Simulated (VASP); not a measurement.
# KCl (Sylvite): K into a neighbouring K vacancy, part 3 of 5

How hard is this move in KCl (Sylvite): K into a neighbouring K vacancy? Both ends are relaxed first, then a band of images between them. The start is a cell from a database of measured crystal structures.

VASP 6.6.1; PBEsol; plane waves and PAW (K_pv, Cl).

So far. Step 2 (Relax the host): The start already met the threshold, so nothing moved. Step 3 (Relax the start): The run ended after 9 ionic steps, 0.318 eV below its first step, once the forces on the free atoms met EDIFFG = -0.05.

### 4. Relax the end (continued)

OUTCAR, selected parts (step 4):

```text
NELECT = 372

 ion  position               nearest neighbor table
   1  0.001  0.999  0.001-  33 3.11  51 3.11  47 3.13  35 3.13  29 3.14  45 3.17  15 4.39   7 4.42
                             9 4.44  19 4.46   3 4.47  21 4.47   2 4.47  11 4.47   5 4.47  18 4.47
   2  0.002  1.000  0.666-  35 3.11  34 3.13  28 3.14  46 3.15  53 3.16  47 3.17  17 4.40  10 4.42
                             4 4.44  11 4.45   5 4.45   8 4.46   1 4.47  20 4.47  23 4.47   6 4.48
   3  0.002  0.332  0.003-  27 3.09  48 3.12  45 3.14  32 3.16  50 3.19  29 3.19  12 4.38   4 4.40
                             9 4.40   6 4.41  22 4.45   8 4.46  24 4.46   1 4.47  21 4.47  14 4.47
   4  0.000  0.333  0.333-  27 3.12  30 3.14  49 3.14  28 3.15  48 3.15  46 3.16   3 4.40   6 4.43
                            12 4.43  23 4.44   2 4.44  10 4.46  22 4.46   5 4.46   7 4.46  25 4.47
   5  0.000  0.334  0.667-  31 3.14  49 3.14  28 3.15  47 3.16  50 3.17  29 3.18   8 4.44  21 4.44
                            11 4.44  26 4.45   2 4.45   7 4.46  14 4.46   4 4.46  23 4.46   1 4.47
   6  0.002  0.663  1.000-  32 3.11  35 3.14  30 3.14  48 3.14  53 3.19  51 3.20  12 4.36  17 4.40
                             3 4.41   8 4.43   4 4.43  15 4.44   7 4.45  24 4.46   2 4.48   1 4.48
   7  0.003  0.666  0.331-  33 3.12  31 3.13  30 3.15  52 3.16  51 3.17  49 3.18  15 4.39  16 4.40
                             1 4.42   6 4.45   5 4.46   4 4.46  13 4.46   8 4.47  19 4.47  26 4.51
   8  0.999  0.666  0.668-  50 3.12  32 3.13  53 3.13  34 3.15  31 3.15  52 3.17  24 4.41   6 4.43
                            14 4.43   5 4.44  20 4.44  17 4.44  26 4.46   2 4.46   3 4.46  16 4.46
   9  0.330  0.001  0.005-  27 3.10  38 3.12  33 3.12  29 3.13  42 3.14  44 3.23  10 4.39   3 4.40
                             1 4.44  16 4.44  12 4.44  15 4.44  18 4.44  24 4.48  11 4.51  20 4.51
  10  0.333  0.997  0.334-  34 3.13  42 3.14  43 3.15  27 3.16  28 3.16  36 3.18   9 4.39  17 4.42
                             2 4.42  25 4.43  16 4.44  18 4.45  19 4.45   4 4.46  11 4.46  13 4.46
  11  0.334  0.002  0.665-  37 3.10  29 3.11  28 3.14  43 3.14  44 3.15  35 3.19  13 4.41  19 4.43
                            20 4.43   5 4.44   2 4.45  17 4.45  15 4.45  10 4.46  26 4.46  14 4.46
  12  0.329  0.337  0.998-  30 3.10  32 3.11  41 3.14  27 3.17  36 3.17  38 3.18   6 4.36   3 4.38
                            17 4.42   4 4.43  14 4.43   9 4.44  13 4.47  15 4.47  23 4.48  18 4.49
  13  0.336  0.331  0.333-  36 3.11  39 3.13  37 3.14  28 3.15  30 3.16  31 3.19  11 4.41  19 4.42
                            22 4.42  21 4.43  16 4.44  14 4.45  10 4.46   7 4.46  12 4.47   4 4.47
  14  0.334  0.337  0.664-  40 3.07  31 3.13  32 3.14  37 3.16  38 3.18  29 3.20  16 4.39  22 4.43
                            23 4.43   8 4.43  12 4.43  17 4.44  13 4.45   5 4.46  11 4.46   3 4.47
  15  0.330  0.670  0.001-  33 3.10  44 3.12  39 3.15  35 3.16  30 3.16  41 3.17   7 4.39   1 4.39
                            16 4.43   6 4.44   9 4.44  26 4.45  17 4.45  11 4.45  24 4.45  12 4.47
  16  0.333  0.665  0.334-  39 3.07  31 3.12  40 3.15  42 3.15  33 3.16  34 3.17  14 4.39   7 4.40
                            15 4.43  25 4.43   9 4.44  13 4.44  22 4.44  10 4.44   8 4.46  17 4.47
  17  0.330  0.669  0.668-  35 3.12  32 3.13  34 3.13  43 3.14  40 3.17  41 3.18   2 4.40   6 4.40
                            10 4.42  12 4.42  14 4.44   8 4.44  25 4.45  11 4.45  15 4.45  26 4.45
  18  0.665  0.001  0.000-  38 3.13  36 3.14  47 3.15  51 3.15  53 3.16  42 3.16   9 4.44  19 4.44
                            10 4.45  20 4.46  21 4.46  24 4.46  23 4.47   1 4.47  25 4.48   2 4.48
  19  0.666  0.998  0.334-  51 3.12  52 3.13  43 3.14  37 3.16  36 3.17  45 3.19  13 4.42  11 4.43
                            18 4.44  25 4.45  20 4.45  10 4.45   1 4.46  26 4.46  22 4.46   7 4.47
  20  0.667  0.999  0.666-  53 3.12  37 3.12  46 3.14  38 3.14  52 3.15  44 3.16  11 4.43  24 4.43
[...]
52  0.833  0.833  0.499-  19 3.13  20 3.15   7 3.16   8 3.17  26 3.17
  53  0.832  0.835  0.832-  20 3.12   8 3.13  24 3.14  18 3.16   2 3.16   6 3.19

 Found      1 irreducible k-points:

 E-fermi :  -2.7959

 k-point     1 :       0.0000    0.0000    0.0000
  band No.  band energies     occupation
    ...
    182      -3.1093      2.00000
    183      -3.1083      2.00000
    184      -3.1071      2.00000
    185      -3.0956      2.00000
    186      -3.0922      2.00000
    187       1.8091      0.00000
    188       3.4770      0.00000
    189       3.4778      0.00000
    190       3.4890      0.00000
    191       3.5534      0.00000
    ...

  Total       -1.4875592     -1.4698765     -1.3868476      0.0231412      0.0387281      0.0469129
  in kB       -1.4168384     -1.3999963     -1.3209147      0.0220410      0.0368869      0.0446826
  external PRESSURE =      -1.3792498 kB  Pullay stress =       0.0000000 kB

 POSITION                                       TOTAL-FORCE (eV/Angst)
 -----------------------------------------------------------------------------------
      0.07285      9.49886      9.43800        -0.016323     -0.008053     -0.005979
      6.23389     15.66301      9.43711         0.014585      0.015945     -0.000760
      3.14541      9.50247     12.52047         0.008515     -0.007266      0.005338
      6.23641     12.58606     12.51660         0.004137     -0.000608      0.009641
      9.44836     15.72923     12.57537        -0.010588      0.004797      0.003262
      6.28856      0.00291      6.29139         0.000123     -0.009332     -0.002899
      9.49297      3.14583      6.34954        -0.004619     -0.002924     -0.010046
     12.58775     15.65736     15.79007        -0.000966      0.017257     -0.010426
      9.50703      3.15603     12.51272        -0.011733     -0.007807      0.012557
     12.58541      6.22757     12.51195         0.000899      0.017118      0.013884
     15.72377      9.44776     12.57183         0.010335     -0.009484      0.012888
     12.58306     12.57794      6.30511         0.002986      0.001197      0.006181
      6.27928      6.28225      6.29757         0.006917      0.009115     -0.012282
      9.44729      9.44638      6.29438        -0.010542     -0.009499     -0.003297
     15.71369     12.57796      9.43261         0.012692      0.001686      0.004709
      9.51048      6.22973      9.42719        -0.019257      0.010670      0.007057
     12.59537      9.45646      9.43431        -0.001278     -0.006847     -0.001474
      9.44699     15.72017      6.29588        -0.009133      0.008454     -0.007566
     12.58131      9.49606     15.79186         0.003286     -0.010085     -0.016947
     15.66316     12.58416     15.78570         0.013347     -0.002067     -0.004772
     12.60131     15.70914      9.43485        -0.015275     -0.003669     -0.000020
      6.23896      9.50021      9.43558         0.003581     -0.008345     -0.001303
      9.46713     12.59043      9.42679        -0.008202     -0.006209      0.007981
     15.72700     15.71981     12.57210         0.002822      0.010397      0.012467
      9.44745      9.45137     12.57113        -0.003461     -0.014786      0.009977
     12.57887     12.58664     12.55707         0.008942     -0.002932     -0.003411
      3.15344      3.15251      3.29780        -0.001136     -0.011154      0.027005
      6.30394      6.30740      3.15854        -0.000929     -0.009337     -0.008399
      9.43081      9.43340      3.15974         0.001428      0.002860     -0.013496
      6.30439      3.14433      6.27874        -0.009705     -0.002992      0.000721
      9.42145      6.30475      6.27041         0.009374     -0.006698      0.012438
     12.58634      9.41297      6.27502         0.001410      0.016241      0.004779
      9.29659      3.14429      9.43343        -0.048594      0.001164     -0.005201
     12.59190      6.44173      9.42993         0.001212      0.039313      0.002980
     15.75844      9.41754      9.43492        -0.011382      0.011978     -0.002364
      3.13927      6.29926      6.27422         0.008613     -0.003445      0.007944
      6.30136      9.42707      6.27961        -0.000810     -0.001093     -0.000591
      9.42573     12.58102      6.26806         0.003756      0.005185      0.009852
[...]
-----------------------------------------------------------------------------------
    total drift:                               -0.012816     -0.019326      0.000915

  FREE ENERGIE OF THE ION-ELECTRON SYSTEM (eV)
  ---------------------------------------------------
  free  energy   TOTEN  =      -184.6955710301 eV

  energy  without entropy=     -184.6955710301  energy(sigma->0) =     -184.69557103

 total charge
# of ion       s       p       d       tot
------------------------------------------
    1        0.069   6.090   0.072   6.231
    2        0.069   6.090   0.072   6.231
    3        0.069   6.089   0.072   6.230
    4        0.069   6.089   0.072   6.230
    5        0.070   6.093   0.073   6.237
    6        0.070   6.093   0.073   6.236
    7        0.069   6.090   0.072   6.232
    8        0.069   6.090   0.072   6.231
    9        0.069   6.090   0.072   6.231
   10        0.069   6.090   0.072   6.232
   11        0.070   6.093   0.073   6.236
   12        0.074   6.102   0.078   6.255
   13        0.070   6.093   0.073   6.236
   14        0.070   6.093   0.073   6.237
   15        0.074   6.102   0.078   6.253
   16        0.069   6.090   0.072   6.230
   17        0.074   6.102   0.078   6.254
   18        0.070   6.093   0.073   6.236
   19        0.069   6.090   0.072   6.231
   20        0.069   6.089   0.072   6.230
   21        0.074   6.102   0.078   6.255
   22        0.069   6.090   0.072   6.231
   23        0.074   6.102   0.078   6.254
   24        0.070   6.093   0.073   6.236
   25        0.070   6.093   0.074   6.237
   26        0.074   6.102   0.078   6.255
   27        1.578   3.565   0.000   5.144
   28        1.578   3.563   0.000   5.141
   29        1.578   3.563   0.000   5.141
   30        1.578   3.561   0.000   5.139
   31        1.578   3.563   0.000   5.141
   32        1.578   3.561   0.000   5.138
   33        1.578   3.565   0.000   5.143
   34        1.578   3.565   0.000   5.144
   35        1.578   3.561   0.000   5.138
   36        1.578   3.561   0.000   5.138
   37        1.578   3.563   0.000   5.141
[...]
--------------------------------------------------
tot         44.436 254.624   1.922 300.983

[... 6 parts as in an earlier step ...]

[... 1 further part left out ...]
```

The steps of the relaxation:

```csv
step,energy less that of the first step (eV),largest force (eV/Å)
1,0.0000,0.3701
2,-0.0713,0.3366
3,-0.2250,0.2211
4,-0.2501,0.2856
5,-0.2871,0.1784
6,-0.3067,0.1403
7,-0.3397,0.0724
8,-0.3419,0.0741
9,-0.3468,0.0489
```

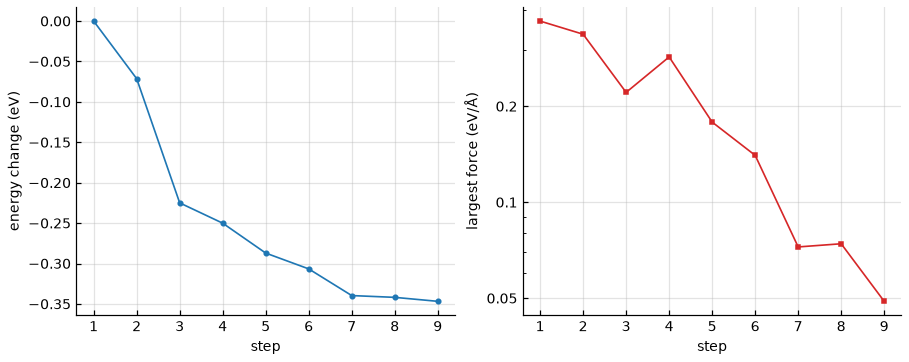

Energy and largest force along the relaxation.

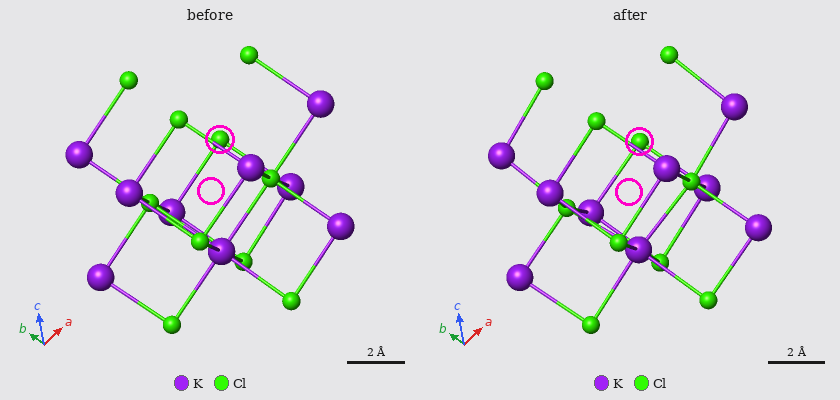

Before and after: the atoms that start within 5 Å of the centre. Cl27, which moves most, is ringed if it is among them. A ring with no atom in it marks the empty centre.

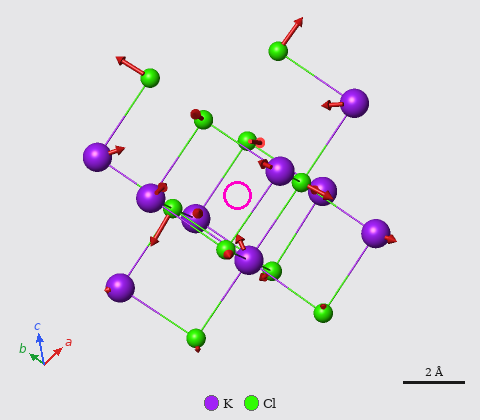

Displacements in the relaxation near the centre, exaggerated; the longest in the cell stands for 0.18 Å. A ring marks the centre wherever it is empty.

The atoms that moved most (Å):

```csv
atom,dx,dy,dz,length
Cl27,-0.008,0.020,0.174,0.175
Cl45,-0.017,-0.162,-0.023,0.164
Cl52,0.003,0.007,-0.163,0.163
Cl46,0.157,-0.007,0.007,0.157
Cl34,-0.003,0.153,0.008,0.154
Cl33,-0.133,0.015,-0.008,0.134
K8,-0.008,-0.078,0.076,0.110
K16,0.085,-0.063,0.013,0.106
```

Numbers from this step:

| Item | Value |
| --- | --- |
| electronic cycles | 102 |
| free energy (TOTEN) | -184.6956 eV |
| Fermi energy | -2.796 eV |
| gap on the k-mesh | 4.901 eV |
| least direct gap on the k-mesh | 4.901 eV |

The run ended after 9 ionic steps, 0.347 eV below its first step, once the forces on the free atoms met EDIFFG = -0.05.

Measured cost of this study's runs, whether or not they are used above (VASP, PBEsol), all on 6 MPI ranks of Intel Xeon Platinum 8375C at 2.90GHz (Ice Lake), shared host:

| run | formula | atoms | charge | k-mesh | cutoff | runs | wall time |
| --- | --- | --- | --- | --- | --- | --- | --- |
| cell relaxation | KCl | 2 | 0 | 5×5×5 | 350 eV | 1 | 5.2 s |
| relaxation of atoms | K26Cl27 | 53 | -1 | 1×1×1 | 280 eV | 2 | 5.4 to 6.1 min each |
| nudged elastic band | K26Cl27 | 53 | -1 | 1×1×1 | 280 eV | 1 | 24 min |

(Part 3 of 5 ends here.)

[Lines on the potential files, build, host, timing and source positions are cut from VASP's logs without a mark.]

[Logs are printed without paths, hosts, clocks, repeated set-up lines and the standing remarks that a program may print on its own settings, such as how far it seeks lower states.]

[Hosts, paths, dates, database ids (printed as entryN), source tags and the programs' standing remarks are cut or masked in the printed files.]

[Runs that stopped without an error message from VASP are left out.]
